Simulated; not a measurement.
# The self-interstitial Ga_i (4-fold void) in GaN (F-43m) at charge +2, part 2 of 2

One charge state (+2) of a self-interstitial in GaN (F-43m), run in a cell of 54 host atoms with 1 Ga put in.

Plane-wave PAW DFT, r2SCAN and PBEsol; relaxation and single points of a defect supercell at fixed charge in a uniform background.

So far: The structure; Relaxation, r2SCAN.

### 2. Relaxation, r2SCAN (continued)

Level of this step: plane-wave PAW DFT, r2SCAN; relaxation of all atoms of a defect supercell at fixed charge in a uniform background; PAW set soft_1.

Relaxation path:

| step | energy less that of the first step (eV) | largest force component (eV/Å) |
| --- | --- | --- |
| 1 | 0.0000 | 6.8780 |
| 2 | -3.6945 | 2.8813 |
| 3 | -4.6279 | 0.0924 |
| 4 | -4.6309 | 0.0148 |
| 5 | -4.6309 | 0.0148 |

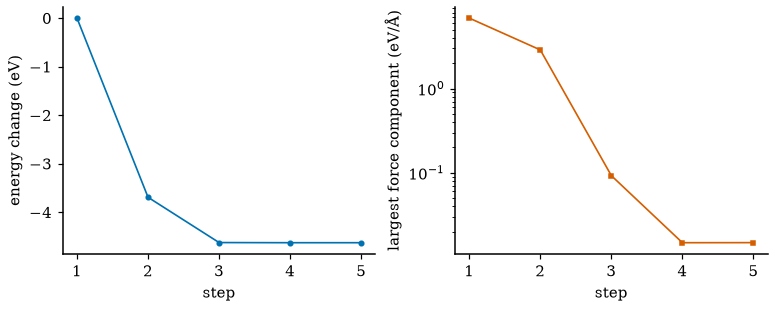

Energy and largest force along the relaxation.

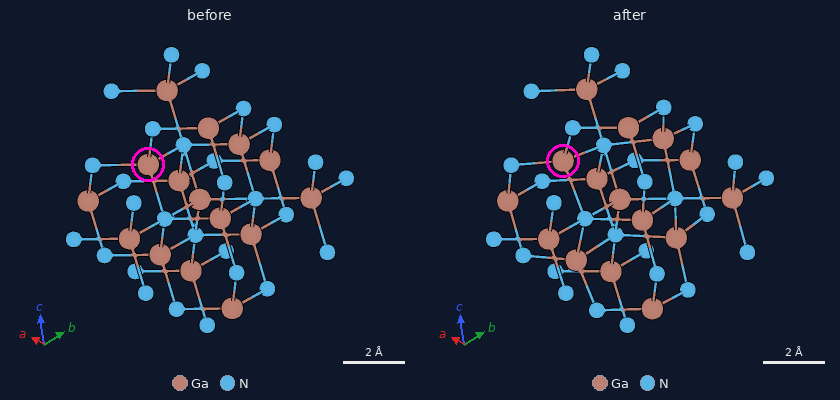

Before and after: the atoms that start within 5 Å of the centre. Ga31, which moves most, is ringed if it is among them.

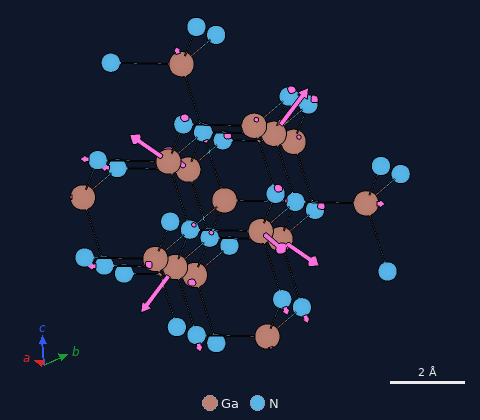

Displacements in the relaxation from the typed sites near the centre, exaggerated, the mean shift taken out; the longest in the cell stands for 0.23 Å.

The atoms that moved most (Å, from the sites as typed, ahead of the random displacement, the mean shift of all atoms taken out):

| atom | dx | dy | dz | length |
| --- | --- | --- | --- | --- |
| Ga31 | 0.000 | 0.228 | 0.001 | 0.228 |
| Ga1 | 0.228 | -0.001 | 0.002 | 0.228 |
| Ga23 | 0.000 | 0.002 | 0.227 | 0.227 |
| Ga13 | -0.001 | -0.002 | -0.227 | 0.227 |
| Ga5 | 0.000 | -0.227 | -0.001 | 0.227 |
| Ga35 | -0.226 | 0.000 | -0.002 | 0.226 |
| N32 | 0.026 | 0.031 | 0.026 | 0.048 |
| N2 | 0.030 | 0.026 | 0.026 | 0.048 |

The largest force component ends at 0.0148 eV/Å, within the tolerance of 0.02 eV/Å. The energy fell by 4.63 eV, counted from the randomly displaced start.

Neighbours of Ga55 at the end:

| atom | distance (Å) |
| --- | --- |
| N14 | 1.930 |
| N6 | 1.932 |
| N36 | 1.932 |
| N18 | 1.933 |
| Ga5 | 2.475 |
| Ga35 | 2.475 |
| Ga23 | 2.476 |
| Ga13 | 2.476 |
| Ga1 | 2.478 |
| Ga31 | 2.478 |

### 3. Single point

This run also reports how far each state near the gap is spread, and the spin density at the nuclei.

Contents of qp2_M1.point/input.yaml:

```yaml
crystal:
  checkpoint: "../qp2_M1.relax.run"
  host: checkpoint
total_charge: 2
basis:
  ecutwfc: 500
  xc_grid: 2
hamiltonian:
  xc: r2scan
  pseudopotentials: { kind: paw, paw: { folder: soft_1 } }
kpoints:
  mp_grid: { grid: [2, 2, 2], shift: [0.5, 0.5, 0.5] }
magnetization:
  spin_polarized: true
  initial_magnetization: 1
  spin_locking: { lock_magnetization: hard }
scf:
  occupations: { method: fixed }
  max_iter: 80
output:
  forces: true
  eigenvalues: true
  charged_corrections:
    epsilon: 6.0
    static_epsilon: 10.56
    defect_position: [0.166667, 0.833333, 0.833333]
  eigenstates: { localisation: true }
  populations: true
  efg: {}
checkpoint:
  read: "../qp2_M1.relax.run"
  write: "../qp2_M1.point.run"
  compress: false
  write_wavefunctions: false
  write_every: 100000
```

Run with:

```sh
$ dft run input.yaml --threads 4 --pin off --max-ram 15073MiB --backend cpu --events-out ev --progress --plain --runs-dir out
```

Numbers of over 12 decimals in the logs are rounded to 6 here.

The log of the run:

```text
[...]
crystal.checkpoint: the structure is that of <dir>, a `relax` run, at its step 5: its result, under r2scan at a charge of 2 e; 55 atoms read, 0 with a starting moment; crystal.structure_sha256 for this input is
[...]
Crystal: 55 atoms, lattice volume = 614.353 Å³
Basis set: ecut = 500 eV, 15593 PW (Γ), exchange–correlation on 144×144×144 points (8 copies of the dense FFT grid, shifted against one another)
Bands: 304, of which v1, the nominal top of the filled ones, is band 249 counted from 1 (248 counted from 0)
Symmetry: 1 space group operations
[...]
k-points: 4 of 8 (time reversal used)
[...]
Stability of the state it starts from, as read at its close in the collinear treatment: not read, because the mixer in use, unlike msr1, does not test its closes by its own steps (another_mixer); its run was given moments
Starting moments: Σ|m| = 1 μB on 55 of 55 sites; this step starts from the density that it was given
[...]
SCF iter   1: F=—  HF=-116568.381196 eV  |F-HF|=—  |Δ(HF+E_count)|=         —  Δρ=9.35e-7 (↑8.88e-7 ↓9.35e-7)  dr2=1.35e-8  dr2_τ=3.83e-11  dr2_m=1.23e-11  M=1.000 μB ∫|m|=1.106 μB  β_m=1.20  ethr=8.62e-12  ⟨swp⟩=3.0  Hψ=5990  notcnv=0
[...]
SCF iter   2: F=-116568.381196 eV  HF=-116568.381196 eV  |F-HF|=1.21e-9  |Δ(HF+E_count)|=   1.99e-9  Δρ=7.02e-7 (↑7.02e-7 ↓6.94e-7)  dr2=8.44e-9  dr2_τ=2.35e-11  dr2_m=5.63e-13  M=1.000 μB ∫|m|=1.106 μB  ethr=2.72e-12  ⟨swp⟩=2.0  Hψ=4423  notcnv=0
SCF 1 converged in 2 iterations: F = -116568.381196 eV  dr2 = 8.44e-9
[...]
this state was not tested for a lower state beside it, because the mixer in use, unlike msr1, does not test its closes by its own steps (another_mixer; see scf.mixing.algorithm and scf.lower_state_search)
SCF converged after 2 iterations
Magnetization: 1.0000 μB (249.0000 up, 248.0000 down)
Absolute magnetization: 1.0649 μB (∫|ρ↑−ρ↓|, with the PAW one-centre terms)
[...]
Per-site moments (μB) at R_I (Å): [(0.0020868, 0.772145), (0.013702, 0.772145), (0.000970252, 0.798703), [... 52 left out ...]
Free energy (F): -116568.381196 eV
[...]
Internal energy: -116568.381196 eV  (E = F + TS)
E sigma→0 (E₀):  -116568.381196 eV
Fermi energy:    12.833960 (↑ 13.225512, ↓ 9.725551) eV
[...]
--- Forces (eV/Å), atoms counted from 1 ---
  atom   1  Ga    -0.00118672     0.00762396    -0.00472926
  atom   2  N      0.00300170    -0.00144157    -0.00090883
  [... 2 atoms left out ...]
  atom   5  Ga    -0.00940225     0.00469595    -0.00060412
  atom   6  N     -0.00724688     0.01478146    -0.00117161
  [... 6 atoms left out ...]
  atom  13  Ga    -0.00057755     0.00026775     0.00985691
  atom  14  N      0.00472062    -0.00085516     0.00250821
  [... 3 atoms left out ...]
  atom  18  N      0.00006904    -0.00061832     0.00124335
  [... 12 atoms left out ...]
  atom  31  Ga     0.00407659    -0.00238156     0.00011909
  [... 3 atoms left out ...]
  atom  35  Ga     0.00220686    -0.00694161     0.00019849
  atom  36  N      0.01096708    -0.00924091    -0.00179548
  [... 18 atoms left out ...]
  atom  55  Ga    -0.00579514    -0.00368155    -0.00607985
  max |Σ_I F_I| component: 7.33e-4 eV/Å
--- PAW observables at the nuclei: V_zz in 10²¹ V/m², potentials from the cell's mean, atoms counted from 1 ---
  atom   1  Ga V_zz =   -12.438088   η = 0.6789   by run symmetry: allowed
            electrostatic potential = -4135.241298 V   contact ρ = 191349.698246 e/Å³   contact ρ_s (e/Å³): all electrons +0.814118, valence +0.803519
  [... 6 lines on atoms farther from the defect left out ...]
  atom   5  Ga V_zz =   -12.496303   η = 0.6802   by run symmetry: allowed
[...]
atom   6  N  V_zz =    +1.728806   η = 0.0323   by run symmetry: allowed
[...]
atom  13  Ga V_zz =   -12.476049   η = 0.6812   by run symmetry: allowed
[...]
atom  14  N  V_zz =    +1.726903   η = 0.0295   by run symmetry: allowed
[...]
atom  18  N  V_zz =    +1.911118   η = 0.0041   by run symmetry: allowed
[...]
atom  31  Ga V_zz =   -12.422674   η = 0.6788   by run symmetry: allowed
[...]
atom  35  Ga V_zz =   -12.486368   η = 0.6813   by run symmetry: allowed
[...]
atom  36  N  V_zz =    +1.728137   η = 0.0306   by run symmetry: allowed
[...]
atom  55  Ga V_zz =    +0.142868   η = 0.3760   by run symmetry: allowed
[...]
--- Charged-cell corrections in eV (Makov–Payne, q = +2.000 e, ε = 6.000 of the electrons, 10.560 with the ions) ---
[...]
E_corr1          = +1.630788  (monopole, q²α_M/2εL)
  F Makov-Payne    = n/a  (the rows are of the electrons' constant alone; dft place-levels tells what screens the charge)
[...]
--- Band table (eV; the first three rows and the last of 8) ---
[...]
[... further k-points left out ...]
--- Löwdin populations: 55 sites ---
  site symbol       q [e]    m [muB]
     0     Ga     12.1345     0.0131
     1      N      5.7905     0.0161
  [... 2 atoms left out ...]
     4     Ga     12.1342     0.0132
     5      N      5.7820     0.0616
  [... 6 atoms left out ...]
    12     Ga     12.1340     0.0131
    13      N      5.7822     0.0606
  [... 3 atoms left out ...]
    17      N      5.7825     0.0655
  [... 12 atoms left out ...]
    30     Ga     12.1344     0.0131
  [... 3 atoms left out ...]
    34     Ga     12.1342     0.0132
    35      N      5.7821     0.0614
  [... 18 atoms left out ...]
    54     Ga     12.2185     0.0610
  spilling = 0.001709 (of n_electrons = 497.000000)
```

Wall time 96 s (4 threads of Arm Neoverse V2, shared host); peak memory 4.8 GiB; 5.9 min of CPU time.

States next to the filling edge at the first k-point, on the run's own zero (eigenstates.tsv). The participation number counts the atoms that a state is spread over, of 55; bands count from 0.

| spin | band | energy (eV) | occupation | participation | largest share on | share |
| --- | --- | --- | --- | --- | --- | --- |
| down | 242 | 9.030 | 1.00 | 23.7 | N46 | 0.11 |
| down | 243 | 9.036 | 1.00 | 29.6 | N16 | 0.05 |
| down | 244 | 9.257 | 1.00 | 35.3 | N46 | 0.05 |
| down | 245 | 9.258 | 1.00 | 35.2 | N46 | 0.05 |
| down | 246 | 9.725 | 1.00 | 31.7 | N44 | 0.06 |
| down | 247 | 9.726 | 1.00 | 31.7 | N40 | 0.06 |
| down | 248 | 12.442 | 0.00 | 47.5 | Ga55 | 0.04 |
| down | 249 | 13.868 | 0.00 | 29.3 | Ga55 | 0.10 |
| down | 250 | 14.150 | 0.00 | 40.2 | Ga31 | 0.05 |
| down | 251 | 14.153 | 0.00 | 40.3 | Ga23 | 0.05 |
| down | 252 | 14.190 | 0.00 | 29.8 | N18 | 0.10 |
| up | 243 | 9.006 | 1.00 | 29.2 | N16 | 0.05 |
| up | 244 | 9.224 | 1.00 | 34.9 | N46 | 0.05 |
| up | 245 | 9.225 | 1.00 | 34.9 | N46 | 0.05 |
| up | 246 | 9.693 | 1.00 | 31.1 | N44 | 0.06 |
| up | 247 | 9.693 | 1.00 | 31.1 | N40 | 0.06 |
| up | 248 | 12.320 | 1.00 | 43.6 | Ga55 | 0.05 |
| up | 249 | 13.745 | 0.00 | 29.8 | Ga55 | 0.11 |
| up | 250 | 14.053 | 0.00 | 37.7 | Ga55 | 0.06 |
| up | 251 | 14.056 | 0.00 | 37.8 | Ga55 | 0.06 |
| up | 252 | 14.068 | 0.00 | 28.3 | N18 | 0.10 |
| up | 253 | 14.513 | 0.00 | 45.7 | Ga17 | 0.06 |

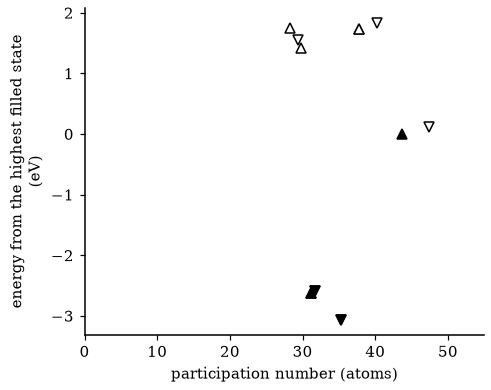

States next to the filling edge at the first k-point: energy against spread. Filled marks are occupied, open marks empty; triangles up and down are the spins.

Löwdin populations of the atoms near the centre, and their excess over far atoms of the same element, which can also hold differences between inequivalent host sites (the log counts sites from 0):

| atom | distance from the centre (Å) | electrons | excess |
| --- | --- | --- | --- |
| Ga55 | 0.00 | 12.219 | 0.079 |
| N14 | 1.93 | 5.782 | -0.006 |
| N18 | 1.93 | 5.783 | -0.005 |
| N6 | 1.93 | 5.782 | -0.006 |
| N36 | 1.93 | 5.782 | -0.006 |
| Ga13 | 2.47 | 12.134 | -0.005 |
| Ga5 | 2.47 | 12.134 | -0.005 |
| Ga35 | 2.48 | 12.134 | -0.005 |

The largest moments in the atoms' spheres: N18 0.05, N6 0.05, N36 0.05, N14 0.05, Ga55 0.02, N12 0.02 μB.

Contact couplings A = (2/3) μ0 ge μB gN μN ρs / (2S h), for each element's most abundant magnetic isotope:

| atom | isotope | distance from the centre (Å) | contact spin density (e/Å³) | A (MHz) |
| --- | --- | --- | --- | --- |
| Ga55 | 69Ga | 0.00 | 6.07 | 968.3 |
| Ga17 | 69Ga | 3.94 | 2.32 | 370.4 |
| Ga11 | 69Ga | 3.94 | 2.02 | 322.3 |
| Ga53 | 69Ga | 3.94 | 2.02 | 322.0 |
| Ga15 | 69Ga | 3.93 | 2.01 | 320.4 |
| Ga5 | 69Ga | 2.47 | 0.901 | 143.6 |
| Ga35 | 69Ga | 2.48 | 0.901 | 143.6 |
| Ga13 | 69Ga | 2.47 | 0.893 | 142.3 |
| Ga23 | 69Ga | 2.48 | 0.824 | 131.3 |
| Ga1 | 69Ga | 2.48 | 0.814 | 129.8 |

### 4. Levels and charges at this geometry, PBEsol

PBEsol on the same structure is run to see how far the result rests on the functional, though not on the errors that semilocal functionals share. This run also reports how far each state near the gap is spread, and the spin density at the nuclei.

Contents of qp2_M1.pbesol/input.yaml:

```yaml
crystal:
  checkpoint: "../qp2_M1.relax.run"
  host: checkpoint
total_charge: 2
basis:
  ecutwfc: 420
  xc_grid: 2
hamiltonian:
  xc: pbesol
  pseudopotentials: { kind: paw, paw: { folder: soft_1 }, xc_functional: pbe }
kpoints:
  mp_grid: { grid: [2, 2, 2], shift: [0.5, 0.5, 0.5] }
magnetization:
  spin_polarized: true
  initial_magnetization: 1
  spin_locking: { lock_magnetization: hard }
scf:
  occupations: { method: fermi_dirac, width: 0.01 }
  max_iter: 80
output:
  forces: true
  eigenvalues: true
  charged_corrections:
    epsilon: 6.0
    static_epsilon: 10.56
    defect_position: [0.166667, 0.833333, 0.833333]
  eigenstates: { localisation: true }
  populations: true
  efg: {}
checkpoint:
  write: "../qp2_M1.pbesol.run"
  compress: false
  write_wavefunctions: false
  write_every: 100000
```

The log of the run:

```text
[...]
Crystal: 55 atoms, lattice volume = 614.353 Å³
Basis set: ecut = 420 eV, 12039 PW (Γ), exchange–correlation on 128×128×128 points (8 copies of the dense FFT grid, shifted against one another)
Bands: 304, of which v1, the nominal top of the filled ones, is band 249 counted from 1 (248 counted from 0)
Symmetry: 1 space group operations
[...]
k-points: 4 of 8 (time reversal used)
[...]
Starting moments: Σ|m| = 1 μB on 55 of 55 sites
[...]
SCF iter   1: F=—  HF=-115095.588639 eV  |F-HF|=—  |Δ(HF+E_count)|=         —  Δρ=5.90e-2 (↑5.65e-2 ↓5.90e-2)  dr2=6.31e1  dr2_m=4.03e-2  M=1.000 μB ∫|m|=1.034 μB  β_m=0.30  ethr=3.10e-3  ⟨swp⟩=5.2  Hψ=7804  notcnv=0  defer=30
[...]
atom  55  Ga V_zz =    +0.178275   η = 0.2830   by run symmetry: allowed
[...]
E_corr1          = +1.630788  (monopole, q²α_M/2εL)
[...]
--- Band table (eV; the first three rows and the last of 8) ---
[...]
[... further k-points left out ...]
--- Löwdin populations: 55 sites ---
  site symbol       q [e]    m [muB]
     0     Ga     12.2044     0.0148
     1      N      5.7178     0.0156
  [... 2 atoms left out ...]
     4     Ga     12.2037     0.0145
     5      N      5.7107     0.0590
  [... 6 atoms left out ...]
    12     Ga     12.2035     0.0144
    13      N      5.7109     0.0582
  [... 3 atoms left out ...]
    17      N      5.7110     0.0617
  [... 12 atoms left out ...]
    30     Ga     12.2043     0.0147
  [... 3 atoms left out ...]
    34     Ga     12.2036     0.0145
    35      N      5.7108     0.0589
  [... 18 atoms left out ...]
    54     Ga     12.2735     0.0590
  spilling = 0.001522 (of n_electrons = 497.000000)
[key lines of the parts left out:]
SCF converged after 11 iterations
Magnetization: 1.0000 μB (249.0000 up, 248.0000 down)
Free energy (F): -115076.304841 eV
Fermi energy:    12.533191 (↑ 13.091264, ↓ 10.997003) eV
```

It took 2.1 min on 4 threads; peak memory 3.8 GiB.

In the SCF lines HF is the Harris–Foulkes energy and dr2 the Hartree energy of the density residual, in eV; the loop may stop once dr2 is under the threshold and the program's other checks hold. Hψ counts applications of the Hamiltonian.

Under PBEsol at a 2×2×2 shifted mesh the largest force component on this structure is 0.04 eV/Å.

The largest moments in the atoms' spheres: N18 0.05, N6 0.04, N36 0.04, N14 0.04, Ga55 0.02, N12 0.02 μB.

Contact couplings A = (2/3) μ0 ge μB gN μN ρs / (2S h), for each element's most abundant magnetic isotope:

| atom | isotope | distance from the centre (Å) | contact spin density (e/Å³) | A (MHz) |
| --- | --- | --- | --- | --- |
| Ga55 | 69Ga | 0.00 | 5.20 | 828.4 |
| Ga17 | 69Ga | 3.94 | 2.05 | 326.9 |
| Ga11 | 69Ga | 3.94 | 1.81 | 289.2 |
| Ga53 | 69Ga | 3.94 | 1.81 | 289.1 |
| Ga15 | 69Ga | 3.93 | 1.81 | 287.9 |

From the caveats of place-levels on the r2SCAN run of this state at a 2×2×2 shifted mesh, each cut to its opening words:

- charge +2 (1 μB): it parts from the run at its places by a charge that spreads by about 2.3 Å along one vector (1.3 Å or more is wide), by its potential at epsilon 6, taken for [...]
- charge +2 (1 μB): a band-filling correction moves a carrier to the host's band edge, which changes its energy by -0.006 eV
- charge +2 (1 μB): its alignment with the host at atomic sites is doubtful: the mean over the far sites moves by -0.0722 eV from their farther parts to their nearer, more than [...]
- charge +2 (1 μB): flagged: stability check not made

### 5. What came out

```yaml
charge: +2
total_moment: 1.00 μB, locked in the input
energy_gained_in_the_first_finished_relaxation_of_this_state_as_set_up: 4.63 eV, from the start as set up
largest_displacement_from_the_places_given_at_the_start_r2scan: 0.23 Å
neighbours_of_ga55_r2scan: N 1.93, N 1.93, N 1.93, N 1.93, Ga 2.47, Ga 2.47, Ga 2.48, Ga 2.48, Ga 2.48, Ga 2.48 Å
states_at_the_filling_edge_r2scan_2x2x2_shifted_mesh: highest filled above lowest empty
states_at_the_filling_edge_pbesol_2x2x2_shifted_mesh: highest filled above lowest empty
```

What this shows: At charge +2 the cell relaxes by 4.63 eV from its start (a figure that depends in part on that start) in its first finished relaxation; after the last one (r2SCAN) atoms stand up to 0.23 Å from the places given at the start. place-levels (r2SCAN) holds charge +2 at 1 μB, and puts (+3/+2) at 2.22 eV (with band filling) (no change of the lowest state) and (+2/+1) at 2.22 eV (with band filling) (no change of the lowest state) above the valence top, with a gap of 2.17 eV. The energy fell by 4.631 eV from the randomly displaced start; against the sites as typed, Ga31 ends farthest off, by 0.23 Å, once the mean shift is taken out. Against a neutral run at the same places, place-levels reads the difference in charge as wide (2.32 Å where it is widest against the cell, wide from 1.35 Å); the carrier so read can be that of either run. Under r2SCAN at a 2×2×2 shifted mesh, the highest filled level lies above the lowest empty one, over k-points or spin channels, which fixed occupations don't describe. Under r2SCAN at a 2×2×2 shifted mesh, the place-levels run that reads this state adds a band-filling term of -0.01 eV, which it does where it finds carriers beyond a band edge of the host. Under r2SCAN the spin or a carrier reads as spread out; as far as it is, those hyperfine couplings shrink as the cell grows and aren't those of a centre alone. Under PBEsol at a 2×2×2 shifted mesh, the highest filled level lies above the lowest empty one, over k-points or spin channels, under a smearing of 0.01 eV. Under PBEsol at a 2×2×2 shifted mesh, the place-levels run that reads this state adds a band-filling term of -0.08 eV, which it does where it finds carriers beyond a band edge of the host. Keep in mind (r2SCAN results): r2SCAN makes the gap too small and tends to spread out bound carriers.

[Logs are printed without paths, hosts, clocks, repeated set-up lines and the standing remarks that a program may print on its own settings, such as how far it seeks lower states.]

[Hosts, paths, dates, database ids (printed as entryN), source tags and the programs' standing remarks are cut or masked in the printed files.]

[A defect's name tells the site on which it was built; relaxed atoms can leave that site.]

[For some hosts the program warned that the k-mesh of the response run may be too coarse for force constants and the static dielectric constant; such warnings are not shown here.]
